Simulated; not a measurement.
Run report: SnTe, molecular dynamics (part 1 of 2)

SnTe (Fm-3m, 16 atoms in the cell), computed with DFT, PBEsol, plane waves, PAW, no spin polarisation.

The structure derives from an entry of the Crystallography Open Database. The geometry comes from this level: r2SCAN. It belongs to a series of runs on one base structure; here: npt_langevin at 300 K.

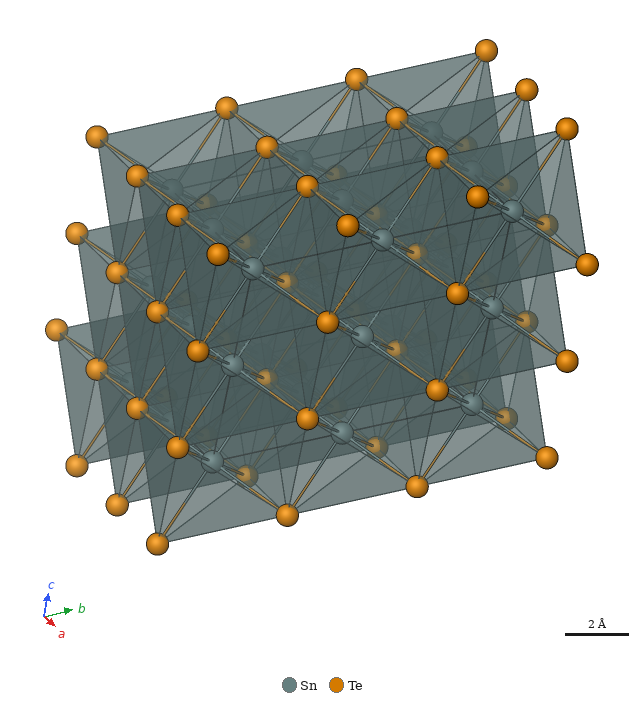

Figure 1. The starting structure (polyhedral view of the cell of the calculation, seen slightly off an axis; polyhedra are completed across the faces of the cell). An atom can appear more than once, as a periodic image.

## The input
```yaml
crystal:
  lattice:
    - [0.0, 6.378709153, 6.378709153]
    - [6.378709153, 0.0, 6.378709153]
    - [6.378709153, 6.378709153, 0.0]
  atoms:
    - { symbol: Sn, position: [0.0, 0.0, 0.0] }
    - { symbol: Te, position: [0.25, 0.25, 0.25] }
    - { symbol: Sn, position: [0.0, 0.0, 0.5] }
    - { symbol: Te, position: [0.25, 0.25, 0.75] }
    - { symbol: Sn, position: [0.0, 0.5, 0.0] }
    - { symbol: Te, position: [0.25, 0.75, 0.25] }
    - { symbol: Sn, position: [0.0, 0.5, 0.5] }
    - { symbol: Te, position: [0.25, 0.75, 0.75] }
    - { symbol: Sn, position: [0.5, 0.0, 0.0] }
    - { symbol: Te, position: [0.75, 0.25, 0.25] }
    - { symbol: Sn, position: [0.5, 0.0, 0.5] }
    - { symbol: Te, position: [0.75, 0.25, 0.75] }
    - { symbol: Sn, position: [0.5, 0.5, 0.0] }
    - { symbol: Te, position: [0.75, 0.75, 0.25] }
    - { symbol: Sn, position: [0.5, 0.5, 0.5] }
    - { symbol: Te, position: [0.75, 0.75, 0.75] }
kpoints:
  mp_grid: { grid: [2, 2, 2] }
hamiltonian:
  xc: pbesol
scf:
  occupations: { method: fermi_dirac, width: 0.026 }
md:
  ensemble: npt_langevin
  temperature: 300
  timestep: 2.0
  n_steps: 30
  initial_velocities: maxwell_boltzmann
  seed: 744
```

Run on 4 threads of Arm Neoverse V2, 112 GiB of memory available, shared host.

Run as:
```bash
dft run input.yaml --threads 4 --pin off --max-ram 3686MiB --backend cpu --events-out ev --progress --plain --runs-dir out
```

## Output
```
Warning: md: disabling space-group detection — thermal motion breaks the input geometry's symmetry, so no spatial operation reduces the k-mesh or symmetrises the density; time reversal is kept, so that k and −k are solved as one point where they differ and the mesh holds both, and exact exchange and, on two spinor components, a DFT+U term hold to it where the run has them: on two components no moment then forms, and a state that bears one, which a typed moment (crystal.atoms[].spin; refused beside efield: under a hybrid functional) reaches, can lie lower, under hf by electronvolts; crystal.symmetry.detect: false (a key that needs symmetry detection or time reversal refuses this as the deck is read) with time_reversal: false beside it drops time reversal too
Engine: dft, aarch64-unknown-linux-gnu
Pseudopotentials: kind: paw
Pseudopotential: Sn, paw, valence charge 14, recommended cutoff 420 eV (normal), Sn.paw
Pseudopotential: Te, paw, valence charge 16, recommended cutoff 420 eV (normal), Te.paw
Functional definition: PBEsol
  exchange = pbesol_x
  correlation = pbesol_c
Crystal: 16 atoms, lattice volume = 519.073 Å³
Basis set: ecut = 420 eV (smoothed over ±3.0 %; plane waves to 437.0 eV, density to 1747.9 eV), 10849 PW (Γ), exchange–correlation on 128×128×128 points (8 copies of the dense FFT grid, shifted against one another)
Bands: 144, of which v1, the nominal top of the filled ones, is band 120 counted from 1 (119 counted from 0)
Symmetry: 1 space group operations
k-points: 8
Non-local potential: Sn, projectors of the file, l = 0: 2, l = 1: 2, l = 2: 2, l = 3: 2
Non-local potential: Te, projectors of the file, l = 0: 2, l = 1: 2, l = 2: 2, l = 3: 2
PAW form: soft (Blöchl's): semilocal exchange-correlation on the pseudo side does not see the compensation charge
PAW frozen core: Sn, regenerated for the run's functional, and the local potential with it (the file was generated under x = pbe(κ = 0.804, μ = 0.2195149727645171), c = pbe(β = 0.06672455060314922))
PAW frozen core: Te, regenerated for the run's functional, and the local potential with it (the file was generated under x = pbe(κ = 0.804, μ = 0.2195149727645171), c = pbe(β = 0.06672455060314922))
PAW one-centre angular grid: Sn, 590 points (default); XC on 64 Gauss nodes
PAW one-centre angular grid: Te, 590 points (default); XC on 64 Gauss nodes
Initial density: superposition of atomic densities (neutral atoms: chi_scale 0, normalization atom), corrected by the library's trained network
Initial wavefunctions: pseudopotential atomic-orbital guess
Functional: x = pbesol(κ = 0.804, μ = 0.12345679012345678), c = pbesol(β = 0.046)
SCF iter   1: F=—  HF=-102814.685341 eV  |F-HF|=—  |Δ(HF+E_count)|=         —  Δρ=2.70e-3  dr2=6.01e-2  ethr=1.77e-3  ⟨swp⟩=6.5  Hψ=4409  notcnv=0
preconditioner: auto → LDOS  [metal: Δε(μ)=0.046 eV  Ē_g=7.829 eV  σ=0.026 eV  W_gap=0.42  n_scr=112 (ndim 8)  ℏωp=14.6 eV  f_vac=0.013  D(μ)=15.84/eV (n_scr^D=112)  β→1.0]
SCF iter   2: F=—  HF=-102814.657596 eV  |F-HF|=—  |Δ(HF+E_count)|=   2.77e-2  Δρ=1.16e-3  dr2=7.66e-3  ethr=2.50e-5  ⟨swp⟩=2.4  Hψ=2052  notcnv=0  defer=114
preconditioner: auto → Kerker (q_TF=auto, 2.399 Å⁻¹)  [metal: Δε(μ)=0.032 eV  Ē_g=7.834 eV  σ=0.026 eV  W_gap=0.30  n_scr=112 (ndim 8)  ℏωp=14.6 eV  f_vac=0.009  D(μ)=17.52/eV (n_scr^D=136)  β→0.5]
SCF iter   3: F=—  HF=-102814.655675 eV  |F-HF|=—  |Δ(HF+E_count)|=   1.92e-3  Δρ=4.29e-4  dr2=1.74e-3  ethr=3.19e-6  ⟨swp⟩=2.0  Hψ=1756  notcnv=0  defer=114
SCF iter   4: F=—  HF=-102814.655914 eV  |F-HF|=—  |Δ(HF+E_count)|=   2.39e-4  Δρ=1.88e-4  dr2=3.36e-4  ethr=7.23e-7  ⟨swp⟩=2.4  Hψ=1590  notcnv=0  defer=114
SCF iter   5: F=—  HF=-102814.655993 eV  |F-HF|=—  |Δ(HF+E_count)|=   7.90e-5  Δρ=5.49e-5  dr2=2.29e-5  ethr=1.40e-7  ⟨swp⟩=2.0  Hψ=1362  notcnv=0  defer=114
SCF iter   6: F=—  HF=-102814.655839 eV  |F-HF|=—  |Δ(HF+E_count)|=   1.54e-4  Δρ=1.54e-5  dr2=1.89e-6  ethr=9.54e-9  ⟨swp⟩=3.0  Hψ=2092  notcnv=0  defer=114
SCF iter   7: F=—  HF=-102814.655982 eV  |F-HF|=—  |Δ(HF+E_count)|=   1.43e-4  Δρ=2.14e-6  dr2=1.43e-8  ethr=6.67e-12  ⟨swp⟩=4.0  Hψ=4980  notcnv=0
SCF iter   8: F=-102814.655982 eV  HF=-102814.655982 eV  |F-HF|=8.73e-11  |Δ(HF+E_count)|=   1.45e-8  Δρ=3.28e-7  dr2=4.23e-10  ethr=5.96e-12  ⟨swp⟩=2.0  Hψ=3470  notcnv=0
SCF 1 converged in 8 iterations: F = -102814.655982 eV  dr2 = 4.23e-10
  greatest PAW one-centre occupation: 0.998 electrons in one spin orbital (limit 2), on the Te atom at site 13 (counted from 0), in its partial waves of l = 2
md step     0: t =     0.00 fs  T =   281.3 K  F+E_penalty+E_count = -102814.65598166 eV  E_kin = 0.581670 eV  conserved = -102814.23593952 eV  P_inst = -2.1544 GPa  V = 519.0729 Å³  selection 1  (8 SCF iters)
Crystal: 16 atoms, lattice volume = 518.842 Å³
Initial density: handed on by an earlier stage of this run
Initial wavefunctions: those handed on with the density
iter 1 solved again at ethr=1.80e-7 eV; its pass at ethr=3.10e-3 eV (dr2=4.33e-4 eV) is discarded
SCF iter   1: F=—  HF=-102814.659384 eV  |F-HF|=—  |Δ(HF+E_count)|=         —  Δρ=2.25e-4  dr2=4.31e-4  ethr=1.80e-7  ⟨swp⟩=4.4  Hψ=6467  notcnv=0  defer=7
preconditioner: auto → Kerker (q_TF=auto, 2.399 Å⁻¹)  [metal: Δε(μ)=0.033 eV  Ē_g=7.840 eV  σ=0.026 eV  W_gap=0.31  n_scr=112 (ndim 8)  ℏωp=14.6 eV  f_vac=0.005  D(μ)=17.03/eV (n_scr^D=136)]
SCF iter   2: F=—  HF=-102814.659330 eV  |F-HF|=—  |Δ(HF+E_count)|=   5.44e-5  Δρ=1.37e-4  dr2=2.05e-4  ethr=1.80e-7  ⟨swp⟩=2.4  Hψ=1183  notcnv=0  defer=3
SCF iter   3: F=—  HF=-102814.659304 eV  |F-HF|=—  |Δ(HF+E_count)|=   2.54e-5  Δρ=3.56e-5  dr2=3.34e-5  ethr=8.55e-8  ⟨swp⟩=2.1  Hψ=1270  notcnv=0
SCF iter   4: F=—  HF=-102814.659297 eV  |F-HF|=—  |Δ(HF+E_count)|=   7.55e-6  Δρ=1.60e-5  dr2=4.87e-6  ethr=1.39e-8  ⟨swp⟩=2.0  Hψ=1354  notcnv=0
SCF iter   5: F=—  HF=-102814.659424 eV  |F-HF|=—  |Δ(HF+E_count)|=   1.28e-4  Δρ=4.77e-6  dr2=2.22e-7  ethr=2.03e-9  ⟨swp⟩=2.2  Hψ=1801  notcnv=0
SCF iter   6: F=—  HF=-102814.659424 eV  |F-HF|=—  |Δ(HF+E_count)|=   8.38e-9  Δρ=1.67e-6  dr2=2.37e-8  ethr=9.23e-11  ⟨swp⟩=2.0  Hψ=1795  notcnv=0
SCF iter   7: F=-102814.659424 eV  HF=-102814.659424 eV  |F-HF|=3.78e-10  |Δ(HF+E_count)|=  2.62e-10  Δρ=4.69e-7  dr2=2.19e-9  ethr=6.67e-12  ⟨swp⟩=5.0  Hψ=3540  notcnv=0
SCF 2 converged in 7 iterations: F = -102814.659424 eV  dr2 = 2.19e-9
  greatest PAW one-centre occupation: 0.998 electrons in one spin orbital (limit 2), on the Te atom at site 3 (counted from 0), in its partial waves of l = 2
md step     1: t =     2.00 fs  T =   278.5 K  F+E_penalty+E_count = -102814.65942447 eV  E_kin = 0.576085 eV  conserved = -102814.23592911 eV  P_inst = -2.1412 GPa  V = 518.8425 Å³  selection 1  (7 SCF iters)
[... from here on the SCF iterations and repeated set-up lines of each step are left out, up to the last step ...]
SCF 3 converged in 7 iterations: F = -102814.668617 eV  dr2 = 2.02e-9
md step     2: t =     4.00 fs  T =   272.1 K  F+E_penalty+E_count = -102814.66861708 eV  E_kin = 0.562833 eV  conserved = -102814.23596791 eV  P_inst = -2.1044 GPa  V = 518.2257 Å³  selection 1  (7 SCF iters)
SCF 4 converged in 7 iterations: F = -102814.681717 eV  dr2 = 2.06e-9
md step     3: t =     6.00 fs  T =   267.0 K  F+E_penalty+E_count = -102814.68171727 eV  E_kin = 0.552234 eV  conserved = -102814.23601684 eV  P_inst = -2.0468 GPa  V = 517.3215 Å³  selection 1  (7 SCF iters)
SCF 5 converged in 7 iterations: F = -102814.698358 eV  dr2 = 2.04e-9
md step     4: t =     8.00 fs  T =   283.4 K  F+E_penalty+E_count = -102814.69835787 eV  E_kin = 0.586213 eV  conserved = -102814.23609039 eV  P_inst = -1.9575 GPa  V = 516.1156 Å³  selection 1  (7 SCF iters)
SCF 6 converged in 5 iterations: F = -102814.718035 eV  dr2 = 1.94e-9
md step     5: t =    10.00 fs  T =   274.6 K  F+E_penalty+E_count = -102814.71803510 eV  E_kin = 0.568008 eV  conserved = -102814.23616515 eV  P_inst = -1.8535 GPa  V = 514.5876 Å³  selection 1  (5 SCF iters)
SCF 7 converged in 4 iterations: F = -102814.739346 eV  dr2 = 3.55e-9
md step     6: t =    12.00 fs  T =   267.6 K  F+E_penalty+E_count = -102814.73934555 eV  E_kin = 0.553388 eV  conserved = -102814.23620715 eV  P_inst = -1.7262 GPa  V = 512.8088 Å³  selection 1  (4 SCF iters)
SCF 8 converged in 4 iterations: F = -102814.759934 eV  dr2 = 3.18e-9
md step     7: t =    14.00 fs  T =   253.1 K  F+E_penalty+E_count = -102814.75993444 eV  E_kin = 0.523405 eV  conserved = -102814.23622616 eV  P_inst = -1.5884 GPa  V = 510.9252 Å³  selection 1  (4 SCF iters)
SCF 9 converged in 4 iterations: F = -102814.779813 eV  dr2 = 2.54e-9
md step     8: t =    16.00 fs  T =   265.6 K  F+E_penalty+E_count = -102814.77981338 eV  E_kin = 0.549232 eV  conserved = -102814.23632934 eV  P_inst = -1.4198 GPa  V = 508.8771 Å³  selection 1  (4 SCF iters)
SCF 10 converged in 4 iterations: F = -102814.797854 eV  dr2 = 3.21e-9
md step     9: t =    18.00 fs  T =   267.2 K  F+E_penalty+E_count = -102814.79785395 eV  E_kin = 0.552653 eV  conserved = -102814.23630862 eV  P_inst = -1.2401 GPa  V = 506.7301 Å³  selection 1  (4 SCF iters)
SCF 11 converged in 6 iterations: F = -102814.811824 eV  dr2 = 2.50e-9
md step    10: t =    20.00 fs  T =   266.4 K  F+E_penalty+E_count = -102814.81182354 eV  E_kin = 0.550904 eV  conserved = -102814.23629984 eV  P_inst = -1.0618 GPa  V = 504.6890 Å³  selection 1  (6 SCF iters)
SCF 12 converged in 4 iterations: F = -102814.821924 eV  dr2 = 3.01e-9
md step    11: t =    22.00 fs  T =   254.6 K  F+E_penalty+E_count = -102814.82192422 eV  E_kin = 0.526616 eV  conserved = -102814.23626554 eV  P_inst = -0.8907 GPa  V = 502.7669 Å³  selection 1  (4 SCF iters)
SCF 13 converged in 4 iterations: F = -102814.828260 eV  dr2 = 1.87e-9
md step    12: t =    24.00 fs  T =   252.3 K  F+E_penalty+E_count = -102814.82826029 eV  E_kin = 0.521870 eV  conserved = -102814.23621175 eV  P_inst = -0.7244 GPa  V = 501.0179 Å³  selection 1  (4 SCF iters)
SCF 14 converged in 4 iterations: F = -102814.831053 eV  dr2 = 2.00e-9
md step    13: t =    26.00 fs  T =   244.9 K  F+E_penalty+E_count = -102814.83105331 eV  E_kin = 0.506481 eV  conserved = -102814.23618346 eV  P_inst = -0.5712 GPa  V = 499.4502 Å³  selection 1  (4 SCF iters)
SCF 15 converged in 4 iterations: F = -102814.830741 eV  dr2 = 1.38e-9
md step    14: t =    28.00 fs  T =   231.2 K  F+E_penalty+E_count = -102814.83074059 eV  E_kin = 0.478185 eV  conserved = -102814.23612768 eV  P_inst = -0.4337 GPa  V = 498.0802 Å³  selection 1  (4 SCF iters)
SCF 16 converged in 4 iterations: F = -102814.828776 eV  dr2 = 1.36e-9
md step    15: t =    30.00 fs  T =   229.0 K  F+E_penalty+E_count = -102814.82877648 eV  E_kin = 0.473596 eV  conserved = -102814.23615684 eV  P_inst = -0.2916 GPa  V = 496.7574 Å³  selection 1  (4 SCF iters)
SCF 17 converged in 4 iterations: F = -102814.825392 eV  dr2 = 1.52e-9
md step    16: t =    32.00 fs  T =   215.6 K  F+E_penalty+E_count = -102814.82539211 eV  E_kin = 0.445839 eV  conserved = -102814.23615527 eV  P_inst = -0.1465 GPa  V = 495.3756 Å³  selection 1  (4 SCF iters)
SCF 18 converged in 4 iterations: F = -102814.819705 eV  dr2 = 1.37e-9
md step    17: t =    34.00 fs  T =   223.4 K  F+E_penalty+E_count = -102814.81970545 eV  E_kin = 0.461986 eV  conserved = -102814.23613961 eV  P_inst = 0.0051 GPa  V = 494.0614 Å³  selection 1  (4 SCF iters)
SCF 19 converged in 4 iterations: F = -102814.811726 eV  dr2 = 2.04e-9
md step    18: t =    36.00 fs  T =   203.9 K  F+E_penalty+E_count = -102814.81172593 eV  E_kin = 0.421613 eV  conserved = -102814.23614053 eV  P_inst = 0.1433 GPa  V = 492.7886 Å³  selection 1  (4 SCF iters)
SCF 20 converged in 4 iterations: F = -102814.801854 eV  dr2 = 1.54e-9
md step    19: t =    38.00 fs  T =   213.7 K  F+E_penalty+E_count = -102814.80185361 eV  E_kin = 0.442049 eV  conserved = -102814.23612772 eV  P_inst = 0.2933 GPa  V = 491.5551 Å³  selection 1  (4 SCF iters)
SCF 21 converged in 5 iterations: F = -102814.790486 eV  dr2 = 1.26e-8
md step    20: t =    40.00 fs  T =   203.7 K  F+E_penalty+E_count = -102814.79048570 eV  E_kin = 0.421380 eV  conserved = -102814.23608618 eV  P_inst = 0.4231 GPa  V = 490.4719 Å³  selection 1  (5 SCF iters)
SCF 22 converged in 4 iterations: F = -102814.778132 eV  dr2 = 2.05e-9
md step    21: t =    42.00 fs  T =   207.9 K  F+E_penalty+E_count = -102814.77813161 eV  E_kin = 0.429977 eV  conserved = -102814.23605837 eV  P_inst = 0.5453 GPa  V = 489.5540 Å³  selection 1  (4 SCF iters)
SCF 23 converged in 4 iterations: F = -102814.764305 eV  dr2 = 9.40e-10
md step    22: t =    44.00 fs  T =   202.2 K  F+E_penalty+E_count = -102814.76430511 eV  E_kin = 0.418083 eV  conserved = -102814.23607460 eV  P_inst = 0.6620 GPa  V = 488.6633 Å³  selection 1  (4 SCF iters)
SCF 24 converged in 3 iterations: F = -102814.749711 eV  dr2 = 1.54e-8
md step    23: t =    46.00 fs  T =   187.9 K  F+E_penalty+E_count = -102814.74971083 eV  E_kin = 0.388649 eV  conserved = -102814.23604715 eV  P_inst = 0.7751 GPa  V = 487.7834 Å³  selection 1  (3 SCF iters)
SCF 25 converged in 4 iterations: F = -102814.736185 eV  dr2 = 1.38e-9
md step    24: t =    48.00 fs  T =   171.0 K  F+E_penalty+E_count = -102814.73618546 eV  E_kin = 0.353604 eV  conserved = -102814.23599700 eV  P_inst = 0.8743 GPa  V = 487.0344 Å³  selection 1  (4 SCF iters)
SCF 26 converged in 4 iterations: F = -102814.723517 eV  dr2 = 3.12e-9
md step    25: t =    50.00 fs  T =   213.8 K  F+E_penalty+E_count = -102814.72351655 eV  E_kin = 0.442162 eV  conserved = -102814.23597112 eV  P_inst = 0.9813 GPa  V = 486.4787 Å³  selection 1  (4 SCF iters)
SCF 27 converged in 4 iterations: F = -102814.712606 eV  dr2 = 1.66e-9
md step    26: t =    52.00 fs  T =   214.8 K  F+E_penalty+E_count = -102814.71260579 eV  E_kin = 0.444191 eV  conserved = -102814.23593220 eV  P_inst = 1.0427 GPa  V = 486.1811 Å³  selection 1  (4 SCF iters)
SCF 28 converged in 4 iterations: F = -102814.702821 eV  dr2 = 1.67e-9
md step    27: t =    54.00 fs  T =   217.3 K  F+E_penalty+E_count = -102814.70282141 eV  E_kin = 0.449309 eV  conserved = -102814.23594561 eV  P_inst = 1.0916 GPa  V = 486.0186 Å³  selection 1  (4 SCF iters)
SCF 29 converged in 3 iterations: F = -102814.692469 eV  dr2 = 1.49e-8
md step    28: t =    56.00 fs  T =   199.7 K  F+E_penalty+E_count = -102814.69246863 eV  E_kin = 0.412964 eV  conserved = -102814.23593030 eV  P_inst = 1.1213 GPa  V = 485.9638 Å³  selection 1  (3 SCF iters)
SCF 30 converged in 4 iterations: F = -102814.682427 eV  dr2 = 2.65e-9
md step    29: t =    58.00 fs  T =   200.4 K  F+E_penalty+E_count = -102814.68242674 eV  E_kin = 0.414517 eV  conserved = -102814.23592539 eV  P_inst = 1.1359 GPa  V = 486.1315 Å³  selection 1  (4 SCF iters)
Crystal: 16 atoms, lattice volume = 486.402 Å³
iter 1 solved again at ethr=6.24e-8 eV; its pass at ethr=3.10e-3 eV (dr2=1.50e-4 eV) is discarded
```

Time and hardware: the PBEsol dynamics run behind this (16 atoms in its input) took 3.8 min of wall time on 4 threads of Arm Neoverse V2. The machine was shared, and the program was a development build.
